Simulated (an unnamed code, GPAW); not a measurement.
# CdCl2 (model structure) sheet: optical absorption, part 2 of 2

A sheet has no bulk dielectric constant, so the results for CdCl2 (model structure) are given per area. The structure is a model built here, which may or may not match a known phase. The cell is first relaxed with the unnamed code.

GPAW 26.7.0; DFT, PBE, plane-wave PAW (GPAW data sets), scalar-relativistic, RPA, optical limit.

So far: The structure; Relaxation.

### Step 3. Ground state

The self-consistent density comes first; it also tells whether there is a gap, which decides the occupations and the need for a Drude term.

This step: DFT, PBE, plane-wave PAW (GPAW data sets), scalar-relativistic, ground state (GPAW 26.7.0).

The cell differs from the one that the last finished run ended in (c 29.498 → 19.112 Å).

gs.py

```python
from ase import Atoms
from ase.dft.bandgap import bandgap
from gpaw import GPAW, PW, FermiDirac

atoms = Atoms(['Cd', 'Cl', 'Cl'],
              cell=[[3.904274087895, -0.000000003138, 0.000000000000],
                    [1.952137046665, 3.381200541886, 0.000000000000],
                    [0.000000000000, 0.000000000000, 19.111666670000]],
              scaled_positions=[[0.666666666667, 0.666666666667, 0.500000000000],
                                [1.000000000000, 0.000000000000, 0.575177668900],
                                [0.333333333333, 0.333333333333, 0.424822331100]],
              pbc=[True, True, False])
atoms.calc = GPAW(mode=PW(400), xc='PBE', kpts={'size': (7, 7, 1), 'gamma': True},
                  occupations=FermiDirac(0.05), maxiter=150, txt='gs.txt')
print('energy (eV)', atoms.get_potential_energy())
print('Fermi level (eV)', atoms.calc.get_fermi_level())
print('valence electrons', atoms.calc.get_number_of_electrons())
print('gap (eV)', bandgap(atoms.calc, output=None)[0])
print('direct gap (eV)', bandgap(atoms.calc, direct=True, output=None)[0])
atoms.calc.write('gs.gpw')
```

Command:

```console
$ OMP_NUM_THREADS=1 python gs.py
```

Numbers of over 12 decimals in the logs are rounded to 6 here.

Output:

```text
__  _  _
 | _ |_)|_||  |
 |__||  | ||/\| - 26.7.0

Versions:
  Python: 3.12.14
  ASE:    3.29.0
  Numpy:  2.5.5
  Scipy:  1.18.1
  Libxc:  7.0.0

Input parameters:
  mode=PW(ecut=400.0),
  kpts=MonkhorstPack(size=(7, 7, 1), gamma=True),
  maxiter=150,
  occupations=Occupations(name='fermi-dirac', width=0.05, fixmagmom=False),
  xc=XC(name='PBE')

Diagonalizing LCAO Hamiltonian
Converting LCAO to pw mode

            ClCd

        Cl

Atoms  # Å, Bohr magnetons
|   | symbol |        x |         y |         z |    initial magnetic moments |
| 0 |     Cd | 3.904274 |  2.254134 |  9.555833 | ( 0.0000,  0.0000,  0.0000) |
| 1 |     Cl | 3.904274 | -0.000000 | 10.992604 | ( 0.0000,  0.0000,  0.0000) |
| 2 |     Cl | 1.952137 |  1.127067 |  8.119063 | ( 0.0000,  0.0000,  0.0000) |

Unit cell  # Å
| periodic |        x |         y |         z |   lengths |    angles |
|      yes | 3.904274 | -0.000000 |  0.000000 |  3.904274 | 90.000000 |
|      yes | 1.952137 |  3.381201 |  0.000000 |  3.904274 | 90.000000 |
|       no | 0.000000 |  0.000000 | 19.111667 | 19.111667 | 60.000000 |

Number of symmetries: 6
Symmetry operations  # r_c * U_cc + t_c -> r_c
|   | kind |            matrix            |
| 0 |  E   |  1, 0, 0,  0, 1, 0,  0, 0, 1 |
| 1 |  σ   |  1,-1, 0,  0,-1, 0,  0, 0, 1 |
| 2 |  σ   |  0, 1, 0,  1, 0, 0,  0, 0, 1 |
| 3 |  C3  |  0,-1, 0,  1,-1, 0,  0, 0, 1 |
| 4 |  C3  | -1, 1, 0, -1, 0, 0,  0, 0, 1 |
| 5 |  σ   | -1, 0, 0, -1, 1, 0,  0, 0, 1 |

BZ-sampling:
  Number of BZ points: 49
  Number of IBZ points: 8

  Monkhorst-Pack size: [7, 7, 1]
  Monkhorst-Pack shift: [0, 0, 0]

K-points  # in reciprocal-cell coordinates
|   |                                coordinates |     weight |
| 0 | (  0.00000000,   0.00000000,   0.00000000) | 0.02040816 |
| 1 | (  0.14285714,   0.14285714,   0.00000000) | 0.12244898 |
| 2 | (  0.28571429,   0.14285714,   0.00000000) | 0.12244898 |
| 3 | (  0.28571429,   0.28571429,   0.00000000) | 0.12244898 |
| 4 | (  0.42857143,  -0.28571429,   0.00000000) | 0.12244898 |
| 5 | (  0.42857143,  -0.14285714,   0.00000000) | 0.12244898 |
| 6 | (  0.42857143,   0.28571429,   0.00000000) | 0.24489796 |
| 7 | (  0.42857143,   0.42857143,   0.00000000) | 0.12244898 |

Plane wave coefficients: 4613
Cutoff: 400.0 eV

Spin-components: 1 (collinear spins)
Bands:           17
Projectors:      16
Spin-degeneracy: 2
Datatype:        complex128

Parallelization:
  kpt:    1
  domain: 1
  band:   1

Density:
  Valence electrons: 26.0
  Components: 1
  Grid points: [20 20 90]
  Charge: 0.0  # |e|

Potential:
  Grid points: [20 20 90]

species:
  Cd:
    name:    Cadmium
    id:
    Z:       48.0
    valence: 12
    core:    36
    charge:  0.0  # [|e|]
    compensation charges:
      type: gauss
      rc: 0.38  # [Å]
      lmax: 2
    cutoffs:
      filter: 2.12  # [Å]
      core: 2.62  # [Å]
    projectors
    | kind |    occ | energy [eV] | rcut [Å] |
    |   5s |  2.000 |      -5.655 |    1.191 |
    |   5p |  0.000 |      -1.186 |    1.228 |
    |   4d | 10.000 |     -11.739 |    1.164 |
    |    s |        |      21.556 |    1.191 |
    |    p |        |      26.026 |    1.228 |
    |    d |        |      15.473 |    1.164 |

    Using partial waves for Cd as LCAO basis

  Cl:
    name:    Chlorine
    id:
    Z:       17.0
    valence: 7
    core:    10
    charge:  0.0  # [|e|]
    compensation charges:
      type: gauss
      rc: 0.25  # [Å]
      lmax: 2
    cutoffs:
      filter: 1.40  # [Å]
      core: 1.49  # [Å]
    projectors
    | kind |    occ | energy [eV] | rcut [Å] |
    |   3s |  2.000 |     -20.689 |    0.794 |
    |   3p |  5.000 |      -8.594 |    0.794 |
    |    s |        |       6.523 |    0.794 |
    |    p |        |      18.617 |    0.794 |
    |    d |        |       0.000 |    0.794 |

    Using partial waves for Cl as LCAO basis

Reference energy: -177283.017128  # eV

eigensolver:
  PPCG
  Converge bands: occupied
  niter=2

density mixing:
  MSR1-Mixer
  Pratt-step length: 0.05
  Maximum mixing coefficient: 0.75
  Old densities: 10
  SVD Regularization: 0.005
  Good broyden scale: 1.0
  Trust region scale: 1.0
  Backstep threshold: 4.0
  History deletion threshold: 6.0
  Fourier metric: weight=20.0, sigma=0.015

occupation numbers:
  Fermi-Dirac:
    width: 0.0500  # eV

poisson solver:
  ecut: 3200.0  # eV

xc functional:
  name: PBE with 2 nearest neighbor stencil

convergence criteria:
- Maximum [total energy] change in last 3 cyles: 0.0005 eV / valence electron
- Maximum integral of absolute [dens]ity change: 0.0001 electrons / valence electron
- Maximum integral of absolute [eigenst]ate change: 4e-08 eV^2 / valence electron
maximum number of iterations: 150

SCF iterations
|iter     |      energy | eigst |  dens |
|iter:   1||   -8.350949 | -0.69 |       |
|iter:   2||   -8.206129 | -1.87 | -1.18 |
|iter:   3||   -7.697140 | -1.19 | -1.22 |
|iter:   4||   -7.689225 | -2.32 | -1.80 |
|iter:   5||   -7.689567c| -4.05 | -2.27 |
|iter:   6||   -7.689481c| -4.54 | -3.08 |
|iter:   7||   -7.689485c| -5.86 | -3.59 |
|iter:   8||   -7.689485c| -7.15 | -4.13c|
|iter:   9||   -7.689486c| -7.90c| -4.56c|

Converged in 9 steps
Energy contributions relative to reference atoms: (reference = -177283.017128)

Energy contributions:
  Kinetic:          22.664303
  Coulomb:         -20.824694
  Zero:              0.116750
  External:          0.000000
  Xc:               -9.645845
  Entropy:          -0.000000
  Spinorbit:         0.000000
  ----------------------------
  Free energy:      -7.689486
  Extrapolated:     -7.689486

dipole moment: (-20.836242, -12.029810, -0.000017)  # |e|*Ang

Fermi level: -3.045
Eigenvalues  # (at kpt = [0.000, 0.000, 0.000])
| band index |      eig [eV] | occ [0-2] |
|          0 |       -18.681 |     2.000 |
|        ... |               |           |
|          5 |       -11.189 |     2.000 |
|          6 |       -11.189 |     2.000 |
|          7 |        -7.737 |     2.000 |
|          8 |        -5.839 |     2.000 |
|          9 |        -5.824 |     2.000 |
|         10 |        -5.824 |     2.000 |
|         11 |        -5.295 |     2.000 |
|         12 |        -5.295 |     2.000 |
|         13 |        -1.410 |     0.000 |
|         14 |         0.927 |     0.000 |
|         15 |         2.495 |     0.000 |
|         16 |         2.947 |     0.000 |

Gap: 3.885 eV
Transition (v -> c):
  (s=0, k=0, n=12, [0.00, 0.00, 0.00]) -> (s=0, k=0, n=13, [0.00, 0.00, 0.00])
No difference between direct/indirect transitions
vacuum-level: 2.740  # V

--- standard output ---
energy (eV) -7.689486
Fermi level (eV) -3.044522
valence electrons 26.0
gap (eV) 3.885024
direct gap (eV) 3.885024
```

This step gave:

```
energy                 : -7.689 eV
Fermi energy           : -3.045 eV
gap on the k-mesh      : 3.885 eV
direct gap on the mesh : 3.885 eV
electrons              : 26
```

There is a gap, 3.89 eV on this mesh (points off the mesh can give less), so no carriers' term is needed.

### Step 4. Bands for the response

At the fixed density, many empty bands are solved on the mesh of the response, since the spectrum sums over them.

This step: DFT, PBE, plane-wave PAW (GPAW data sets), scalar-relativistic, bands at fixed density (GPAW 26.7.0).

nscf.py

```python
from ase.dft.bandgap import bandgap
from gpaw import GPAW, FermiDirac

calc = GPAW('gs.gpw').fixed_density(kpts={'size': (24, 24, 1), 'gamma': True}, nbands=59, convergence={'bands': 53},
                                    occupations=FermiDirac(0.001), txt='nscf.txt')
print('gap (eV)', bandgap(calc, output=None)[0])
print('direct gap (eV)', bandgap(calc, direct=True, output=None)[0])
print('top band over the Fermi level (eV)', min(calc.get_eigenvalues(kpt=k)[52] for k in range(len(calc.get_ibz_k_points()))) - calc.get_fermi_level())
calc.write('full.gpw', mode='all')
```

Command:

```console
$ OMP_NUM_THREADS=1 python nscf.py
```

Output:

```text
Diagonalizing LCAO Hamiltonian
Converting LCAO to pw mode
convergence criteria:
- Maximum integral of absolute [eigenst]ate change: 4e-08 eV^2 / valence electron
maximum number of iterations: 150

SCF iterations
|iter     |      energy | eigst |  dens |
|iter:   1||             | +3.48 |       |
|iter:   2||             | +2.13 |       |
|iter:   3||             | +1.21 |       |
|iter:   4||             | +0.10 |       |
|iter:   5||             | -0.89 |       |
|iter:   6||             | -1.74 |       |
|iter:   7||             | -2.51 |       |
|iter:   8||             | -3.24 |       |
|iter:   9||             | -3.94 |       |
|iter:  10||             | -4.62 |       |
|iter:  11||             | -5.28 |       |
|iter:  12||             | -5.93 |       |
|iter:  13||             | -6.56 |       |
|iter:  14||             | -7.08 |       |
|iter:  15||             | -7.52c|       |
SCF steps: 15
  __  _  _
 | _ |_)|_||  |
 |__||  | ||/\| - 26.7.0

Versions:
  Python: 3.12.14
  ASE:    3.29.0
  Numpy:  2.5.5
  Scipy:  1.18.1
  Libxc:  7.0.0

Input parameters:
  mode=PW(ecut=400.0),
  convergence={'bands': 53},
  gpts=array([20, 20, 90]),
  kpts=MonkhorstPack(size=(24, 24, 1), gamma=True),
  maxiter=150,
  nbands=59,
  occupations=Occupations(name='fermi-dirac', width=0.001, fixmagmom=False),
  parallel={},
  xc=XC(name='PBE')

--- standard output ---
gap (eV) 3.885024
direct gap (eV) 3.885024
top band over the Fermi level (eV) 18.356952
```

### Step 5. Dielectric function, RPA

Local fields let the induced charge screen the field inside the cell, which as a rule lowers ε, most along directions where the density is uneven.

This step: DFT, PBE, plane-wave PAW (GPAW data sets), scalar-relativistic, RPA, optical limit (GPAW 26.7.0).

df.py

```python
from gpaw.response.df import DielectricFunction

df = DielectricFunction('full.gpw', frequencies={'type': 'nonlinear', 'domega0': 0.03, 'omega2': 8},
                        ecut=80,
                        eta=0.1,
                        nbands=53,
                        truncation='2D',
                        txt='df.txt')
for direction in ['x', 'z']:
    df.get_polarizability(xc='RPA', direction=direction, filename=f'df_{direction}.csv')
```

Command:

```console
$ OMP_NUM_THREADS=1 python df.py
```

Output:

```text
Using integrator: PointIntegrator
NonLinearFrequencyDescriptor(from 0.000 to 35.512 eV, 418 points)
Nonperiodic BCs:  [False False  True]
Using integrator: PointIntegrator
NonLinearFrequencyDescriptor(from 0.000 to 35.512 eV, 418 points)
Nonperiodic BCs:  [False False  True]

Calculating chi0 body with:
    Ground state adapter containing:
    Number of spins: 1
    Number of kpoints: 576
    Number of irreducible kpoints: 61
    Number of completely occupied states: 13
    Number of partially occupied states: 13

    Linear response parametrization:
    q_c: [0.0, 0.0, 0.0]
    Number of frequency points: 418
    Planewave cutoff: 80.0
    Number of bands: 53
    Number of planewaves: 393
    Broadening (eta): 0.1

Integrating chi0 body.

Symmetries of q_c:
    Direct symmetries (Uq -> q): 6
    Indirect symmetries (TUq -> q): 6
In total 12 allowed symmetries.

61 groups of equivalent kpoints. 89.409722% reduction.

Integral kind: spectral function

Calculating chi0 optical extensions with:
    Ground state adapter containing:
    Number of spins: 1
    Number of kpoints: 576
    Number of irreducible kpoints: 61
    Number of completely occupied states: 13
    Number of partially occupied states: 13

    Linear response parametrization:
    Number of frequency points: 418
    Planewave cutoff: 80.0
    Number of bands: 53
    Number of planewaves: 393
    Broadening (eta): 0.1
Integrating chi0 head and wings.

Symmetries of q_c:
    Direct symmetries (Uq -> q): 6
    Indirect symmetries (TUq -> q): 6
In total 12 allowed symmetries.

61 groups of equivalent kpoints. 89.409722% reduction.

Integral kind: spectral function wings
```

Numbers from this step:

* static polarisability along x: 1.084 Å
* strongest absorbance peak: 7.255 eV
* peak absorbance: 15.87 %

The absorbance of the free sheet, E ∥ x has structure finer than the step of the table below, so its rows give means over 1 eV, whole bins alone (the curve runs from 0 to 18.3 eV). Peaks (eV: height): 7.3: 15.8, 9.9: 8.35, 13.1: 6.78.

Values under the direct gap are tails of Lorentzian lines. Table of absorbance of the free sheet, E ∥ x by photon energy; means over each step:

```
photon energy (eV)  absorbance of the free sheet, E ∥ x (%)
                 1                                  0.00292
                 2                                   0.0133
                 3                                   0.0449
                 4                                    0.477
                 5                                     2.71
                 6                                     5.61
                 7                                     9.80
                 8                                     5.82
                 9                                     5.31
                10                                     7.08
                11                                     7.03
                12                                     5.61
                13                                     5.86
                14                                     4.62
                15                                     4.55
                16                                     5.36
                17                                     3.40
```

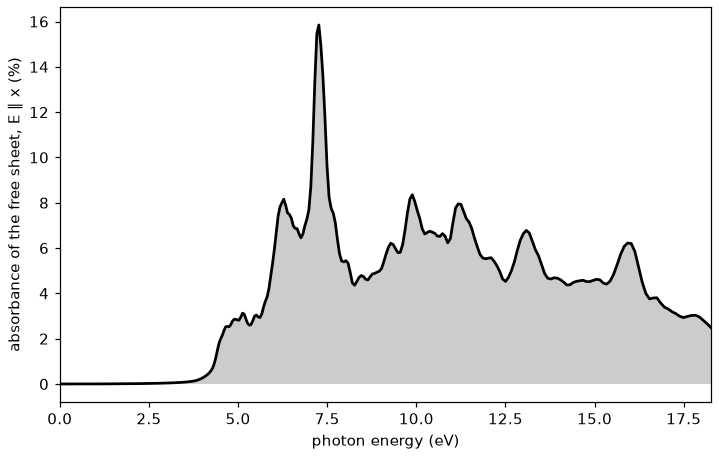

Absorbance of the free sheet, E ∥ x against photon energy.

The Im polarisability per area has structure finer than the step of the table below, so its rows give means over 1 eV, whole bins alone (the curve runs from 0 to 18.3 eV). Peaks (eV: height): E ∥ x 6.3: 2.23, 7.3: 4.11, 9.9: 1.45; E ∥ z 12.3: 0.231, 14.3: 0.430, 18.0: 0.624.

Values under the direct gap are tails of Lorentzian lines. The Im polarisability per area by photon energy; means over each step:

```
photon energy (eV)  E ∥ x (Å)  E ∥ z (Å)
                 1    0.00420     2.8e-4
                 2     0.0101     6.0e-4
                 3     0.0229    0.00109
                 4      0.178    0.00356
                 5      0.874     0.0274
                 6       1.55     0.0271
                 7       2.46     0.0236
                 8       1.23     0.0973
                 9      0.977      0.128
                10       1.20      0.115
                11       1.08      0.149
                12      0.781      0.182
                13      0.752      0.194
                14      0.545      0.378
                15      0.499      0.330
                16      0.558      0.282
                17      0.326      0.402
```

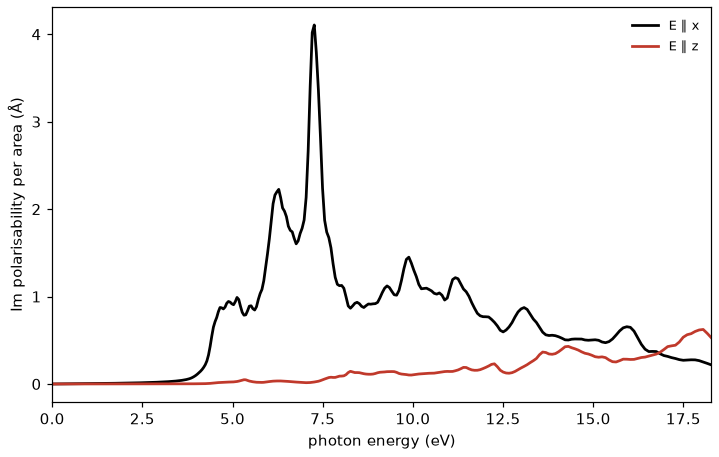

Im polarisability per area against photon energy.

Re polarisability per area against photon energy:

```
photon energy (eV)  E ∥ x (Å)  E ∥ z (Å)
                 0       1.08      0.295
                 1       1.10      0.297
                 2       1.17      0.301
                 3       1.32      0.309
                 4       1.72      0.325
                 5       1.66      0.343
                 6       2.21      0.349
                 7       1.77      0.368
                 8     -0.396      0.415
                 9      0.210      0.386
                10     -0.132      0.373
                11    -0.0152      0.399
                12     -0.358      0.419
                13     -0.220      0.492
                14     -0.346      0.434
                15     -0.262      0.265
                16     -0.357      0.339
                17     -0.368      0.424
                18     -0.278      0.210
```

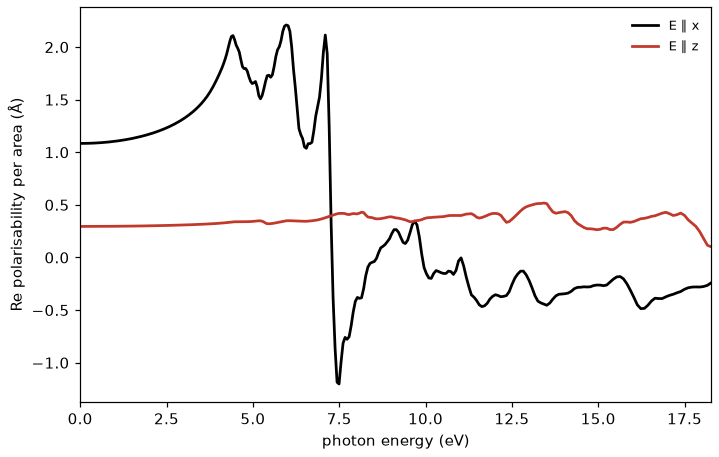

Re polarisability per area against photon energy.

### Step 6. Results

| Property | Result |
| --- | --- |
| static polarisability along x | 1.08 Å |
| strongest absorbance peak | 7.26 eV |
| peak absorbance | 15.9 % |

In words: At this level (PBE, RPA) the CdCl2 sheet has a static in-plane polarisability of 1.08 Å and absorbs 0.0 % of green light at normal incidence. In the base run the highest peak of the absorbance is 15.9 % of normally incident light, at 7.26 eV (E ∥ x, up to 18 eV). On the mesh the gap is 3.89 eV and the least direct gap 3.89 eV. Excitons and phonon-assisted transitions are missing; PBE gaps are as a rule too small, which pulls the onset down and the polarisability up. The sum runs over mesh points, so small or evenly spaced maxima can still be ripples of the mesh. The curves end at 18 eV, about where the summed bands run out. GPAW gives the polarisability directly, with the Coulomb interaction cut off across the sheet. In this version of GPAW the matrix elements of the optical limit are incomplete, which can lower ε − 1 by up to a tenth where first-row anions or d states rule, and shift it by more in d metals.

[Machine, clock and banner lines and Python warnings are left out of the logs.]

[Logs are printed without paths, hosts, clocks, repeated set-up lines and the standing remarks that a program may print on its own settings, such as how far it seeks lower states.]

[Hosts, paths, dates, database ids (printed as entryN), source tags and the programs' standing remarks are cut or masked in the printed files.]
